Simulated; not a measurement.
# Quasi-harmonic free energies of Si

Si, cubic, space group Fd3̄m (No. 227). Phonons at six volumes (PBE+D3(BJ), Quantum ESPRESSO) give the vibrational free energy that is added to the static energy. Triangles mark the minima; the curves are shifted so that they don't overlap.

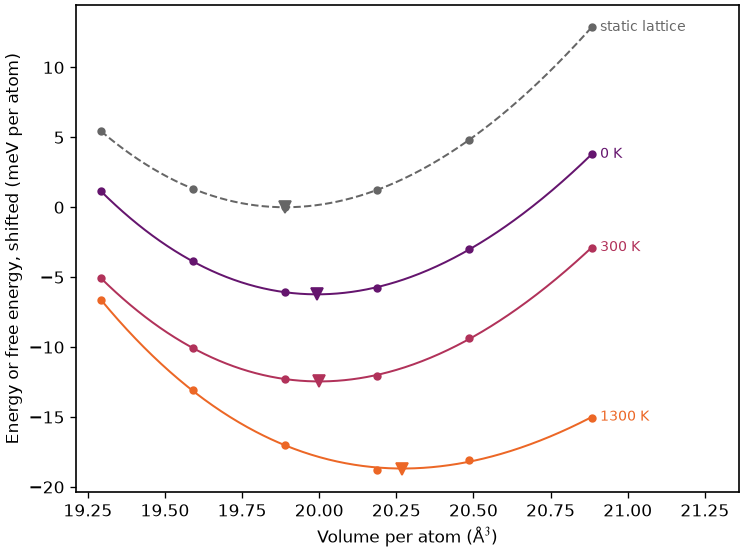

Zero-point vibrations alone move the best volume from 19.89 to 19.99 Å³ per atom, by 0.52 %. At 1300 K the minimum lies at 20.27 Å³, 1.4 % above that at 0 K. Where phonons soften on expansion, a larger volume gains entropy, and with temperature that outweighs the elastic cost.

The crystal structure behind this run, an ordinary form of Si, was measured under non-ambient conditions.

Values given without a source come from calculations.

Measured cost of this study's runs, whether or not they are used above (Quantum ESPRESSO's pw.x, PBE+D3(BJ), Si, cutoff 40 Ry), all on 8 MPI ranks of Intel Xeon Platinum 8488C (Sapphire Rapids), shared host:

| run | atoms | k-mesh | supercell | runs | wall time |
| --- | --- | --- | --- | --- | --- |
| SCF | 2 | 6×6×6 | – | 1 | 2 s |
| cell relaxation | 2 | 10×10×10 | – | 1 | 5.1 s |
| SCF | 2 | 12×12×12 | – | 6 | 2.6 to 2.9 s each |
| SCF | 54 in the unit cell | 3×3×3 | 3×3×3 | 4 | 7.7 to 8.2 min each |
| SCF | 54 in the unit cell | 2×2×2 | 3×3×3 | 2 | 4.5 to 4.6 min each |

[This study's Quantum ESPRESSO runs used version 7.5.]
